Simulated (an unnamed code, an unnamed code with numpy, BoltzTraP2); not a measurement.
# O: |S| of electrons against n = N_ionised, fitted and tested on a withheld row

System: O, 4 O in the cell, space group P2/c. Cell as run: a = 3.988, b = 3.913, c = 2.944 Å, angles 90.0, 111.5, 90.0°, 4 atoms. From the study “O: polar coupling, polarons and model mobilities”.

Method: DFT LDA, scalar-relativistic, plane waves, PAW (unnamed code). Settings shared by all rows: cutoff 420 eV. The relaxation-time mobilities include in-scattering, computed again from the inputs after a first pass without it. The continuum model cannot tell whether a carrier traps itself on a few atoms, as holes do in many halides and oxides. Two models stand side by side: the polaron model dresses the carrier and counts polar modes alone, while the relaxation-time model keeps the bare mass and adds acoustic and impurity scattering, so their mobilities need not agree. Hellwarth's formula also reads low where kT is well under the phonon energy, by about 3kT/2ħω. These are closed-form models on parabolic, isotropic bands, good for trends.

Parabolic valleys; elastic rates added, polar scattering with in-scattering (Rode's ladder).

The table, with one value held back:

```csv
n = N_ionised (cm⁻³),|S| of electrons (μV/K)
1.000e15,999
1.000e16,819
1.000e17,653
1.000e18,?
1.000e19,295
1.000e20,113
```

**Question.** What |S| of electrons should the row at n = N_ionised = 1.000e18 cm⁻³ hold? Fit a suitable law to the other rows.

**Law.** For a non-degenerate semiconductor the Seebeck coefficient moves by (k/e) ln 10 = 198 μV/K for each decade of carriers, a straight line in log10 n. Only rows with |S| over 200 μV/K (a picked bound, near the onset of degeneracy) and past any maximum of |S| are used. In symbols, S = c0 + c1 log10 n, with |S| of electrons in μV/K.

**Fit.** Least squares on 4 rows: the means are 16.75 for log10 n and 691.5 for the value; the sums about the means are Sxx = 8.75 and Sxy = -1535.5. So c1 = Sxy/Sxx = -175.49 and c0 = 691.5 − c1 × 16.75 = 3630.89.

```csv
n = N_ionised (cm⁻³),log10 n,computed,fit,computed − fit
1.000e15,15,999,998.5,0.5
1.000e16,16,819,823.0,-4.0
1.000e17,17,653,647.6,5.4
1.000e19,19,295,296.6,-1.6
```

The slope is -175 μV/K a decade, 88 % of the non-degenerate 198.

**Prediction.** At n = N_ionised = 1.000e18 cm⁻³, log10 n = 18, so the law predicts 472.1 μV/K. The computed value is 488 μV/K, 15.9 above the prediction (3.4 % of it). The row lies between fitted rows, so this is an interpolation. The miss is 4.6 times the rms residual of the fit, 3.5.

So the prediction fails: the law follows the fitted rows but not this one.

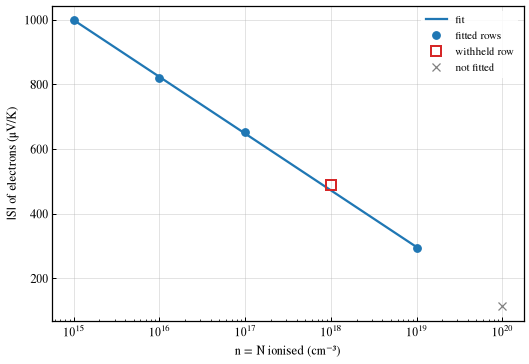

The rows, the fitted law and the withheld row.

Wall times in the study that this comes from, which may hold more runs than are used here (LDA, O, 4 atoms), all on 2 threads of Arm Neoverse V2, shared host:

| program | run | k-mesh | cutoff | dense mesh | runs | wall time |
| --- | --- | --- | --- | --- | --- | --- |
| unnamed code | SCF | 6×6×6 | 420 eV | – | 1 | 1.1 s |
| unnamed code | cell relaxation | 6×6×6 | 420 eV | – | 1 | 8.4 s |
| unnamed code | cell relaxation | 8×8×10 | 420 eV | – | 2 | 53 to 54 s each |
| unnamed code | SCF, dense-mesh levels and bands, from a saved state | 8×8×10 | 420 eV | 10×10×12 | 1 | 7.3 s |
| unnamed code | SCF and states at listed k-points, from a saved state | 8×8×10 | 420 eV | – | 3 | 3 to 5.2 s each |
| BoltzTraP2 | BoltzTraP2 interpolation and integration | – | – | 10×10×12 | 1 | 3.2 s |
| unnamed code | relaxation of atoms and states at listed k-points | 6×6×8 | 420 eV | – | 8 | 4.9 to 8 s each |
| unnamed code | SCF | 6×6×8 | 420 eV | – | 2 | 2.8 to 4.8 s each |
| unnamed code | DFPT phonons | 8×8×10 | 420 eV | – | 1 | 2.4 min |

[Launcher and loader lines and one remark on files are left out of these logs.]

[Logs are printed without paths, hosts, clocks, repeated set-up lines and the standing remarks that a program may print on its own settings, such as how far it seeks lower states.]

[Hosts, paths, dates, database ids (printed as entryN), source tags and the programs' standing remarks are cut or masked in the printed files.]
